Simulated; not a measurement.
# Monolayer HfNCl under biaxial strain: gap (PBEsol, PAW set soft_1)

How does the gap of monolayer HfNCl follow an in-plane strain, and what is it for the row left out?

All values are computed: unnamed code, PBEsol, plane waves, PAW set soft_1, scalar-relativistic unless marked; slabs or sheets with vacuum, the vacuum level from the planar mean of the electrostatic potential. Both in-plane vectors are scaled from the parent's lattice and the atoms relaxed.

| strain (%) | ionisation potential (eV) | affinity (eV) | gap (eV) | gap on the path |
| --- | --- | --- | --- | --- |
| -4 | 6.40 | 4.01 | 2.39 | indirect, from Γ to K |
| -3 | 6.47 | 4.11 | 2.36 | indirect, from Γ to K |
| -2 | ? | ? | ? | ? |
| -1 | 6.61 | 4.28 | 2.33 | indirect, from a point between K and Γ to K |
| +0 | 6.68 | 4.34 | 2.34 | indirect, from a point between K and Γ to K |
| +1 | 6.73 | 4.40 | 2.33 | nearly direct (the least direct gap, at K, is within 0.03 eV) |
| +2 | 6.72 | 4.45 | 2.27 | direct at K |
| +3 | 6.70 | 4.48 | 2.22 | direct at K |
| +4 | 6.67 | 4.50 | 2.17 | direct at K |

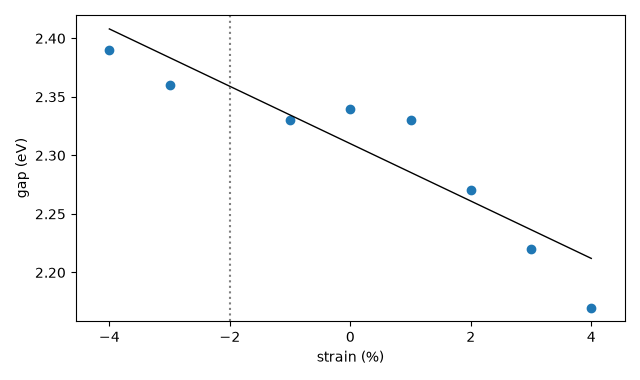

The shown rows (points), the fit (line) and the place of the withheld row (dotted).

**Fit.** A least-squares line through the shown values, as rounded, is gap = 2.31 − 0.0245 × strain (%); it misses them by 0.04 eV at most. The fit misses the rows by 0.02 eV on average, and their plain mean by 0.06 eV, so the fit does better. The band edges change their place in the zone along the series, which bends the curves. One line is then a poor summary.

**The withheld row.** The prediction is 2.31 − 0.0245 × (-2) = 2.36 eV. The run gave ionisation potential 6.55 eV, affinity 4.20 eV, gap 2.35 eV, gap on the path indirect, from a point between K and Γ to K. The miss in gap is -0.01 eV, within the scatter of the fitted rows. The mean of the shown rows would have missed by +0.05 eV.

Kohn–Sham gaps are too small, so the affinities are too large and the ionisation potentials usually too small; differences between like compounds are more trustworthy than the values.

Wall times in the study that this comes from, which may hold more runs than are used here (HfNCl, 6 atoms, cutoff 420 eV), on shared hosts:

| run | level | k-mesh | hardware | runs | wall time |
| --- | --- | --- | --- | --- | --- |
| relaxation of atoms | PBEsol+D3(BJ) | 6×6×1 | 4 threads of Intel Xeon at 2.50GHz (Skylake/Cascade Lake) | 4 | 11 to 23 s each |
| SCF, states at listed k-points and DOS | PBEsol | 12×12×1 | 4 threads of Intel Xeon at 2.50GHz (Skylake/Cascade Lake) | 4 | 16 to 26 s each |
| relaxation of atoms | PBEsol+D3(BJ) | 6×6×1 | 4 threads of Intel Xeon Platinum 8375C at 2.90GHz (Ice Lake) | 1 | 4.9 s |
| SCF, states at listed k-points and DOS | PBEsol | 12×12×1 | 4 threads of Intel Xeon Platinum 8375C at 2.90GHz (Ice Lake) | 1 | 6.8 s |
| relaxation of atoms | PBEsol+D3(BJ) | 6×6×1 | 4 threads of AMD EPYC (Zen 3) | 1 | 20 s |
| SCF, states at listed k-points and DOS | PBEsol | 12×12×1 | 4 threads of AMD EPYC (Zen 3) | 1 | 33 s |
| relaxation of atoms | PBEsol+D3(BJ) | 6×6×1 | 4 threads of Arm Neoverse V1 | 1 | 6.1 s |
| SCF, states at listed k-points and DOS | PBEsol | 12×12×1 | 4 threads of Arm Neoverse V1 | 1 | 11 s |
| relaxation of atoms | PBEsol+D3(BJ) | 6×6×1 | 4 threads of Arm Neoverse V2 | 1 | 5.1 s |
| SCF, states at listed k-points and DOS | PBEsol | 12×12×1 | 4 threads of Arm Neoverse V2 | 1 | 8.7 s |
| relaxation of atoms | PBEsol+D3(BJ) | 6×6×1 | 4 threads of AMD EPYC 7B13 (Zen 3) | 1 | 8 s |
| SCF, states at listed k-points and DOS | PBEsol | 12×12×1 | 4 threads of AMD EPYC 7B13 (Zen 3) | 1 | 11 s |
